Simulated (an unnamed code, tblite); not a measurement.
# The cluster Mn₂O₂−: spin-state energies by level, part 2 of 3

Aim: set other spin states of the cluster Mn₂O₂− against its doublet, on many levels of theory.

unnamed code, Gaussian basis; as each input shows.

## Step 14: Quartet, HF/STO-3G

in.yaml

```yaml
crystal:
  periodic: [false, false, false]
  atoms:
    - {symbol: Mn, position_ang: [-0.630731, 0.140883, -0.940331]}
    - {symbol: Mn, position_ang: [0.744519, -0.158877, 1.112609]}
    - {symbol: O, position_ang: [-0.172053, 1.336554, 0.204517]}
    - {symbol: O, position_ang: [0.058265, -1.318559, -0.376795]}
basis:
  gaussian: {orbitals: STO-3G}
total_charge: -1
magnetization: {spin_polarized: true, initial_magnetization: 3}
hamiltonian: {xc: hf}
scf: {omitted_lower_state_checks: [starts]}
output: {orbitals: {seedname: orbitals}}
```

Command:

```
> dft run in.yaml --threads 4 --pin off --events-out ev --progress --plain --max-ram 3916MiB
```

Log, shortened:

```text
Functional definition: HF
  name "HF"
  cite "Fock, Z. Phys. 61, 126 (1930) doi:10.1007/BF01340294"
  parent pbe
[...]
648 factors; integrals over basis functions are off by at most 9.0e-4 eV
[...]
a density is far from that of the atoms, so the factors are made again for it
712 factors; integrals over basis functions are off by at most 3.9e-5 eV
mean field -65928.77642662 eV, -2422.8378455485 hartree, gradient 7.1e-6 eV, S^2 6.416156; 0 other end points of the search recorded, 0 dependent functions left out
reference -65928.77642662 eV, -2422.8378455485 hartree; 35, 32 occupied and 11, 14 virtual orbitals, 712 factors
Total energy: -65928.77642662 eV, -2422.8378455485 hartree
Checks for a lower state left out: starts
```

Wall time 2.1 s (4 threads of Arm Neoverse V2, shared host).

From the report: HOMO 2.03 eV, LUMO 11.53 eV (over both spins); ⟨S²⟩ 6.416 (pure: 3.75). Doubts: spin contamination, highest occupied level lies above zero.

## Step 15: Quartet, CCSD(T)/def2-SVPD

in.yaml: that of step 14 with these lines changed.

```diff
@@ -8,7 +8,7 @@
 basis:
-  gaussian: {orbitals: STO-3G}
+  gaussian: {orbitals: def2-SVPD, initial_orbitals: start.molden}
 total_charge: -1
 magnetization: {spin_polarized: true, initial_magnetization: 3}
-hamiltonian: {xc: hf}
-scf: {omitted_lower_state_checks: [starts]}
+correlation: {method: ccsd_t}
+scf: {omitted_lower_state_checks: [starts, cluster_reference]}
 output: {orbitals: {seedname: orbitals}}
```

Same command.

Log, shortened:

```text
Functional definition: HF
  name "HF"
  cite "Fock, Z. Phys. 61, 126 (1930) doi:10.1007/BF01340294"
  parent pbe
[...]
1182 factors; integrals over basis functions are off by at most 4.9e-4 eV
[...]
mean field -66640.50517303 eV, -2448.9933945521 hartree, gradient 3.2e-6 eV, S^2 8.242203; 0 other end points of the search recorded, 0 dependent functions left out
[...]
second order -24.70131183 eV of doubles, -0.00000000 eV of singles
cycle   1  -24.07626005 eV  change    6.3e-1 eV  update   2.2e-1
[...]
cycle  22  -26.08144457 eV  change   -2.7e-5 eV  update   1.3e-5
perturbative correction -1.21209296 eV, -0.0445435946 hartree
WARN: the results are in doubt because among natural orbitals the method converges to other amplitudes
Total energy: -66667.79871056 eV, -2449.9964135559 hartree
In doubt: among natural orbitals the method converges to other amplitudes
Checks for a lower state left out: starts, cluster_reference
```

Wall time 29 s (4 threads of Arm Neoverse V2, shared host); peak memory 1.1 GiB.

Hartree-Fock HOMO -1.26 eV, LUMO 4.39 eV (over both spins); ⟨S²⟩ 8.242 (pure: 3.75); T1 0.058. Doubts: state flagged by the program, large T1 diagnostic, spin contamination.

## Step 16: Quartet, MP2/def2-TZVPD

in.yaml: that of step 15 with these lines changed.

```diff
@@ -8,7 +8,7 @@
 basis:
-  gaussian: {orbitals: def2-SVPD, initial_orbitals: start.molden}
+  gaussian: {orbitals: def2-TZVPD, initial_orbitals: start.molden}
 total_charge: -1
 magnetization: {spin_polarized: true, initial_magnetization: 3}
-correlation: {method: ccsd_t}
-scf: {omitted_lower_state_checks: [starts, cluster_reference]}
+correlation: {method: mp2}
+scf: {omitted_lower_state_checks: [starts]}
 output: {orbitals: {seedname: orbitals}}
```

The command is unchanged.

Log, shortened:

```text
Functional definition: HF
  name "HF"
  cite "Fock, Z. Phys. 61, 126 (1930) doi:10.1007/BF01340294"
  parent pbe
[...]
1362 factors; integrals over basis functions are off by at most 7.0e-4 eV
[...]
mean field -66653.29153032 eV, -2449.4632845155 hartree, gradient 2.6e-6 eV, S^2 8.213153; 0 other end points of the search recorded, 0 dependent functions left out
12 core orbitals not correlated: weight in the atoms' cores, before any rotation towards them, 1.000 or more for the frozen orbitals, at most 0.000 for the correlated occupied ones
reference -66653.29153032 eV, -2449.4632845155 hartree; 23, 20 occupied and 141, 144 virtual orbitals, 1362 factors
second order -34.06897134 eV of doubles, -0.00000000 eV of singles
Total energy: -66687.36050165 eV, -2450.7152961193 hartree
Checks for a lower state left out: starts
```

It took 6 s on 4 threads of Arm Neoverse V2, shared host.

Report: Hartree-Fock HOMO -1.31 eV, LUMO 4.10 eV (over both spins); ⟨S²⟩ 8.213 (pure: 3.75). Doubts: spin contamination.

## Step 17: Quartet, RPA/def2-TZVPD

in.yaml: that of step 16 with these lines changed.

```diff
@@ -11,4 +11,4 @@
 magnetization: {spin_polarized: true, initial_magnetization: 3}
-correlation: {method: mp2}
+hamiltonian: {xc: pbe}
+correlation: {method: rpa}
 scf: {omitted_lower_state_checks: [starts]}
-output: {orbitals: {seedname: orbitals}}
```

The command is unchanged.

Log, shortened:

```text
Functional definition: PBE
  name "PBE"
  cite "Perdew, Burke & Ernzerhof, Phys. Rev. Lett. 77, 3865 (1996) doi:10.1103/PhysRevLett.77.3865"
  parent pbe
[...]
1362 factors; integrals over basis functions are off by at most 7.0e-4 eV
[...]
mean field -66722.95034435 eV, -2452.0231987146 hartree, gradient 2.7e-6 eV, S^2 6.702509; 0 other end points of the search recorded, 0 dependent functions left out
12 core orbitals not correlated: weight in the atoms' cores, before any rotation towards them, 1.000 or more for the frozen orbitals, at most 0.000 for the correlated occupied ones
reference -66645.19484142 eV, -2449.1657366868 hartree; 23, 20 occupied and 141, 144 virtual orbitals, 1362 factors
Total energy: -66702.44531842 eV, -2451.2696529107 hartree
Checks for a lower state left out: starts
```

Wall time 7 s (4 threads of Arm Neoverse V2, shared host).

Report: ⟨S²⟩ 6.703 (pure: 3.75). Doubts: spin contamination.

## Step 18: Fields of the quartet

Orbitals, density, ELF and potential are computed afterwards from the orbital file.

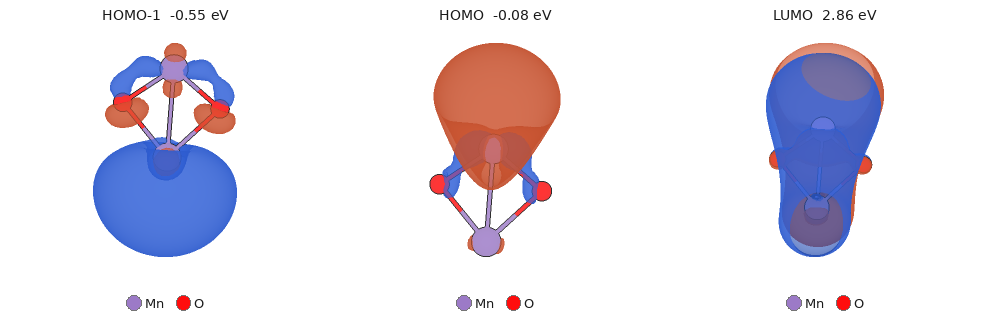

Frontier orbitals at PBE0-D4/def2-TZVPD (alpha spin); each surface holds 70 % of the orbital's density, blue and red mark the sign. The LUMO is diffuse and is cut off by the edge of the grid.

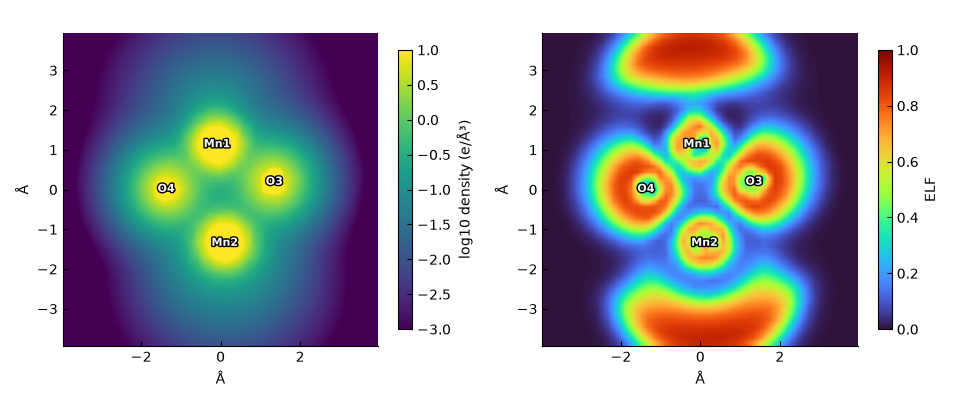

Density (left) and ELF (right) in a plane through or near 4 of the atoms.

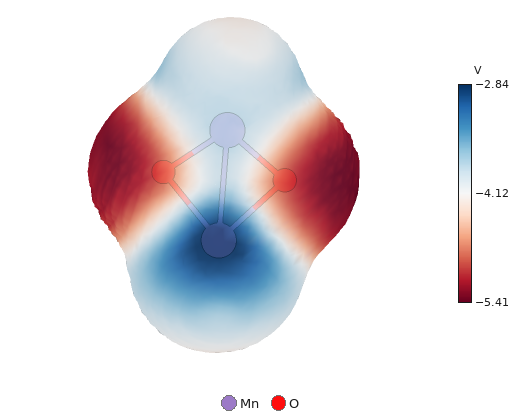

The potential that a unit positive charge feels on the 0.002 e/bohr³ surface, from -5.41 V near O4 to -2.84 V near Mn2.

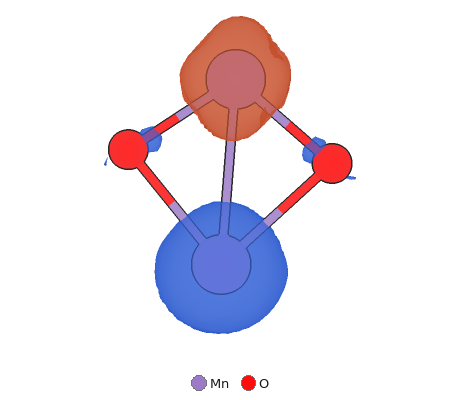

Spin density at ±0.3 e/Å³ (alpha excess blue, beta excess red).

## Step 19: Quartet less doublet

The doublet's energies are those of its earlier runs, whose logs aren't repeated here.

```csv
level,quartet less doublet (kcal/mol),time
GFN2-xTB,-3.6,-
HF/STO-3G†,-124.1,5.2 s
HF/def2-TZVPD†,+26.1,
LDA/def2-TZVPD†,-3.7,3.8 s
PBE-D4/def2-TZVPD†,+0.8,7.6 s
BLYP-D4/def2-TZVPD†,-1.1,9.5 s
r2SCAN-D4/def2-TZVPD†,+5.1,19 s
B3LYP-D4/def2-TZVPD†,+5.8,13 s
PBE0-D4/def2-TZVPD†,+9.4,14 s
HSE06-D4/def2-TZVPD†,+9.4,13 s
ωB97M-V/def2-TZVPD†,+7.5,72 s
RPA/def2-TZVPD†,+2.9,14 s
MP2/def2-TZVPD†,+39.0,9.9 s
```

Times add the two runs. † marks a level with a doubtful state (flagged, unstable, out of aufbau order, or strongly spin-contaminated); such levels are left out of the summary. Tight binding without a spin term can't rank spin states.

## Step 20: Relaxing the sextet

in.yaml

```yaml
crystal:
  periodic: [false, false, false]
  atoms:
    - {symbol: Mn, position_ang: [-0.740074, 0.169445, -1.101906]}
    - {symbol: Mn, position_ang: [0.657005, -0.150395, 0.978167]}
    - {symbol: O, position_ang: [-0.084282, 1.390963, 0.361693]}
    - {symbol: O, position_ang: [0.167351, -1.410012, -0.237954]}
basis:
  gaussian: {orbitals: def2-SVPD}
total_charge: -1
magnetization: {spin_polarized: true, initial_magnetization: 5}
hamiltonian: {xc: pbe0, dispersion: d4}
scf: {lower_state_search: "off"}
output: {orbitals: {seedname: orbitals}}
relax: {f_tol: 0.02, max_steps: 100}
```

The command is unchanged.

Log, shortened:

```text
Functional definition: PBE0
  name "PBE0"
  cite "Adamo & Barone, J. Chem. Phys. 110, 6158 (1999) doi:10.1063/1.478522"
  cite "Perdew, Burke & Ernzerhof, Phys. Rev. Lett. 77, 3865 (1996) doi:10.1103/PhysRevLett.77.3865"
  parent pbe
[...]
1245 factors; integrals over basis functions are off by at most 1.8e-4 eV
[...]
Atom 1 at     0.711742    -0.145830     0.989074 Å, force     0.002413    -0.002412     0.002525 eV/Å
Atom 2 at    -0.103503     1.239858     0.347314 Å, force     0.000652     0.005064     0.003602 eV/Å
Atom 3 at     0.125653    -1.279388    -0.191009 Å, force     0.000432    -0.000522     0.000717 eV/Å
Dipole moment:     0.052523     0.023430     0.167898 e Å
Checks for a lower state left out: stability, starts, cluster_reference, orbital_swaps, neighbouring_geometries, increment
```

Run time: 53 s. Hardware: 4 threads of Arm Neoverse V2, shared host.

The steps of the relaxation: (the energy doesn't fall at every step)

```csv
step,energy from step 1 (eV),largest force component (eV/Å)
1,0.0000,2.0969
2,-0.1594,1.3423
3,-0.2273,0.7648
4,-0.2441,0.0946
5,-0.2467,0.1192
6,-0.2478,0.0484
7,-0.2461,0.1543
8,-0.2483,0.0168
9,-0.2483,0.0068
```

The force was under the threshold of 0.02 eV/Å already at step 8, but the program went on to step 9.

Close pairs (by a distance rule), those that changed most:

```csv
bond,before (Å),after (Å),change (Å)
Mn2–O3,1.818,1.731,-0.087
Mn1–O3,2.016,1.933,-0.083
Mn2–O4,1.818,1.738,-0.080
Mn1–Mn2,2.526,2.599,+0.073
Mn1–O4,2.016,1.948,-0.068
```

## Step 21: Sextet, first pass, PBE0-D4/def2-SVP

in.yaml

```yaml
crystal:
  periodic: [false, false, false]
  atoms:
    - {symbol: Mn, position_ang: [-0.733892, 0.185361, -1.145379]}
    - {symbol: Mn, position_ang: [0.711742, -0.145830, 0.989074]}
    - {symbol: O, position_ang: [-0.103503, 1.239858, 0.347314]}
    - {symbol: O, position_ang: [0.125653, -1.279388, -0.191009]}
basis:
  gaussian: {orbitals: def2-SVP, initial_orbitals: start.molden}
total_charge: -1
magnetization: {spin_polarized: true, initial_magnetization: 5}
hamiltonian: {xc: pbe0, dispersion: d4}
output: {orbitals: {seedname: orbitals}}
```

The command is unchanged.

Log, shortened:

```text
Functional definition: PBE0
  name "PBE0"
  cite "Adamo & Barone, J. Chem. Phys. 110, 6158 (1999) doi:10.1063/1.478522"
  cite "Perdew, Burke & Ernzerhof, Phys. Rev. Lett. 77, 3865 (1996) doi:10.1103/PhysRevLett.77.3865"
  parent pbe
[...]
959 factors; integrals over basis functions are off by at most 5.2e-4 eV
[...]
mean field -66707.33506834 eV, -2451.4493479059 hartree, gradient 1.7e-6 eV, S^2 11.094335; 16 other end points of the search recorded, 0 dependent functions left out
reference -66707.33509953 eV, -2451.4493490519 hartree; 36, 31 occupied and 54, 59 virtual orbitals, 959 factors
Total energy: -66707.43994001 eV, -2451.4532018684 hartree
```

Wall time 42 s (4 threads of Arm Neoverse V2, shared host).

From the report: HOMO 0.31 eV, LUMO 2.93 eV (over both spins); ⟨S²⟩ 11.094 (pure: 8.75); the next solution that the search met lies 0.003 eV higher. Doubts: spin contamination, highest occupied level lies above zero.

## Step 22: Sextet, GFN1-xTB

Tight binding, by tblite at 300 K electronic temperature and without a spin-polarisation term:

```python
tblite.interface.Calculator('GFN1-xTB', numbers, positions, charge=-1, uhf=5).singlepoint()
```

Energy -384.6821 eV.

## Step 23: Sextet, GFN2-xTB

Tight binding, by tblite at 300 K electronic temperature and without a spin-polarisation term:

```python
tblite.interface.Calculator('GFN2-xTB', numbers, positions, charge=-1, uhf=5).singlepoint()
```

Energy -375.8941 eV.

## Step 24: Sextet, PBE0-D4/def2-TZVPD

in.yaml: that of step 21 with these lines changed.

```diff
@@ -8,3 +8,3 @@
 basis:
-  gaussian: {orbitals: def2-SVP, initial_orbitals: start.molden}
+  gaussian: {orbitals: def2-TZVPD, initial_orbitals: start.molden}
 total_charge: -1
@@ -12,2 +12,3 @@
 hamiltonian: {xc: pbe0, dispersion: d4}
+scf: {omitted_lower_state_checks: [starts]}
 output: {orbitals: {seedname: orbitals}}
```

Same command.

Log, shortened:

```text
Functional definition: PBE0
  name "PBE0"
  cite "Adamo & Barone, J. Chem. Phys. 110, 6158 (1999) doi:10.1063/1.478522"
  cite "Perdew, Burke & Ernzerhof, Phys. Rev. Lett. 77, 3865 (1996) doi:10.1103/PhysRevLett.77.3865"
  parent pbe
[...]
1452 factors; their error is unknown
[...]
mean field -66721.69649071 eV, -2451.9771204436 hartree, gradient 9.2e-6 eV, S^2 11.041355; 0 other end points of the search recorded, 0 dependent functions left out
reference -66721.69651985 eV, -2451.9771215144 hartree; 36, 31 occupied and 140, 145 virtual orbitals, 1452 factors
Total energy: -66721.80136033 eV, -2451.9809743309 hartree
Checks for a lower state left out: starts
```

Run time: 17 s. Hardware: 4 threads of Arm Neoverse V2, shared host; peak memory 0.99 GiB.

From the report: HOMO -0.35 eV, LUMO 2.45 eV (over both spins); ⟨S²⟩ 11.041 (pure: 8.75). Doubts: spin contamination.

## Step 25: Sextet, PBE-D4/def2-TZVPD

in.yaml: that of step 24 with these lines changed.

```diff
@@ -11,3 +11,3 @@
 magnetization: {spin_polarized: true, initial_magnetization: 5}
-hamiltonian: {xc: pbe0, dispersion: d4}
+hamiltonian: {xc: pbe, dispersion: d4}
 scf: {omitted_lower_state_checks: [starts]}
```

Same command.

Log, shortened:

```text
Functional definition: PBE
  name "PBE"
  cite "Perdew, Burke & Ernzerhof, Phys. Rev. Lett. 77, 3865 (1996) doi:10.1103/PhysRevLett.77.3865"
  parent pbe
[...]
1276 factors; their error is unknown
[...]
mean field -66722.14484314 eV, -2451.9935970912 hartree, gradient 8.8e-6 eV, S^2 10.571070; 0 other end points of the search recorded, 0 dependent functions left out
reference -66722.14488064 eV, -2451.9935984695 hartree; 36, 31 occupied and 140, 145 virtual orbitals, 1276 factors
Total energy: -66722.27103833 eV, -2451.9982346790 hartree
Checks for a lower state left out: starts
```

Run time: 9.5 s. Hardware: 4 threads of Arm Neoverse V2, shared host.

From the report: HOMO 0.54 eV, LUMO 1.17 eV (over both spins); ⟨S²⟩ 10.571 (pure: 8.75). Doubts: spin contamination, highest occupied level lies above zero.

## Step 26: Sextet, r2SCAN-D4/def2-TZVPD

in.yaml: that of step 25 with these lines changed.

```diff
@@ -11,3 +11,3 @@
 magnetization: {spin_polarized: true, initial_magnetization: 5}
-hamiltonian: {xc: pbe, dispersion: d4}
+hamiltonian: {xc: r2scan, dispersion: d4}
 scf: {omitted_lower_state_checks: [starts]}
```

Same command.

Log, shortened:

```text
Functional definition: r2SCAN
  name "r2SCAN"
  cite "Furness, Kaplan, Ning, Perdew & Sun, J. Phys. Chem. Lett. 11, 8208 (2020) doi:10.1021/acs.jpclett.0c02405"
  cite "Furness, Kaplan, Ning, Perdew & Sun, J. Phys. Chem. Lett. 11, 9248 (2020) doi:10.1021/acs.jpclett.0c03077"
  parent r2scan
[...]
1276 factors; their error is unknown
[...]
mean field -66735.91416197 eV, -2452.4996102250 hartree, gradient 7.2e-6 eV, S^2 10.911958; 0 other end points of the search recorded, 0 dependent functions left out
reference -66735.91419247 eV, -2452.4996113460 hartree; 36, 31 occupied and 140, 145 virtual orbitals, 1276 factors
Total energy: -66735.93882384 eV, -2452.5005165319 hartree
Checks for a lower state left out: starts
```

Run time: 26 s. Hardware: 4 threads of Arm Neoverse V2, shared host; peak memory 0.58 GiB.

From the report: HOMO 0.31 eV, LUMO 1.68 eV (over both spins); ⟨S²⟩ 10.912 (pure: 8.75). Doubts: spin contamination, highest occupied level lies above zero.

## Step 27: Sextet, LDA/def2-TZVPD

in.yaml: that of step 26 with these lines changed.

```diff
@@ -11,3 +11,3 @@
 magnetization: {spin_polarized: true, initial_magnetization: 5}
-hamiltonian: {xc: r2scan, dispersion: d4}
+hamiltonian: {xc: lda}
 scf: {omitted_lower_state_checks: [starts]}
```

Launched as before.

Log, shortened:

```text
Functional definition: SPW92
  name "SPW92"
  cite "Dirac, Proc. Camb. Phil. Soc. 26, 376 (1930) doi:10.1017/S0305004100016108"
  cite "Slater, Phys. Rev. 81, 385 (1951) doi:10.1103/PhysRev.81.385"
  cite "Perdew & Wang, Phys. Rev. B 45, 13244 (1992) doi:10.1103/PhysRevB.45.13244"
[...]
1276 factors; their error is unknown
[...]
mean field -66582.35001479 eV, -2446.8562319058 hartree, gradient 1.0e-5 eV, S^2 10.377148; 0 other end points of the search recorded, 0 dependent functions left out
reference -66582.35004689 eV, -2446.8562330853 hartree; 36, 31 occupied and 140, 145 virtual orbitals, 1276 factors
Total energy: -66582.35004689 eV, -2446.8562330853 hartree
Checks for a lower state left out: starts
```

Wall time 4.6 s (4 threads of Arm Neoverse V2, shared host).

Report: HOMO 0.48 eV, LUMO 0.82 eV (over both spins); ⟨S²⟩ 10.377 (pure: 8.75). Doubts: spin contamination, highest occupied level lies above zero.

(Continued in part 3 of 3.)
